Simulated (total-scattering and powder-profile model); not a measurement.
# Small-angle scattering by a nanoparticle of Ca₂V₂O₇

A sphere 2.4 nm across, with 540 atoms, was cut from crystalline Ca₂V₂O₇, and its scattering of X-rays was summed over all pairs of atoms. It lies in vacuum.

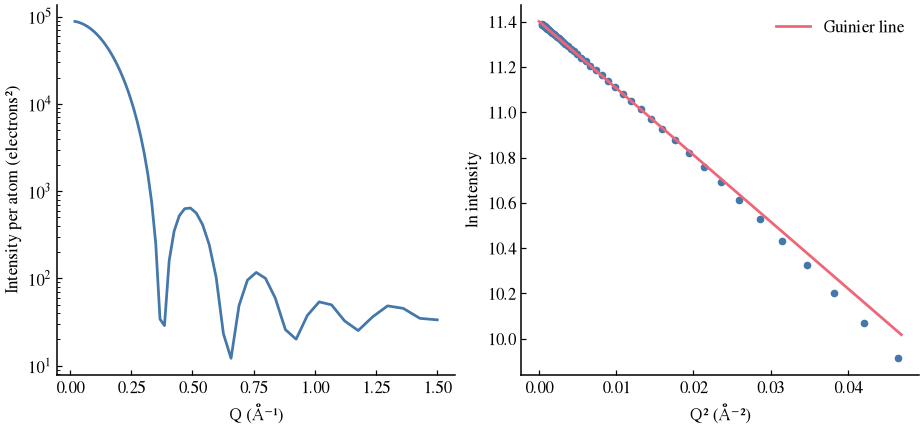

At small Q the intensity follows exp(−Q²R_g²/3). The slope of ln I against Q² is −29.5 Å², so R_g = √(3 × 29.5) = 9.4 Å; the atoms' positions give 9.2 Å. For a smooth sphere R_g = √(3/5) R, 9.3 Å for the radius of 12 Å. The first minimum, at 0.38 Å⁻¹, tells the size too: a sphere has it where QR = 4.49, so R = 11.9 Å. Whether Ca₂V₂O₇ takes this structure at room conditions isn't tested here.

Values given without a source come from calculations.
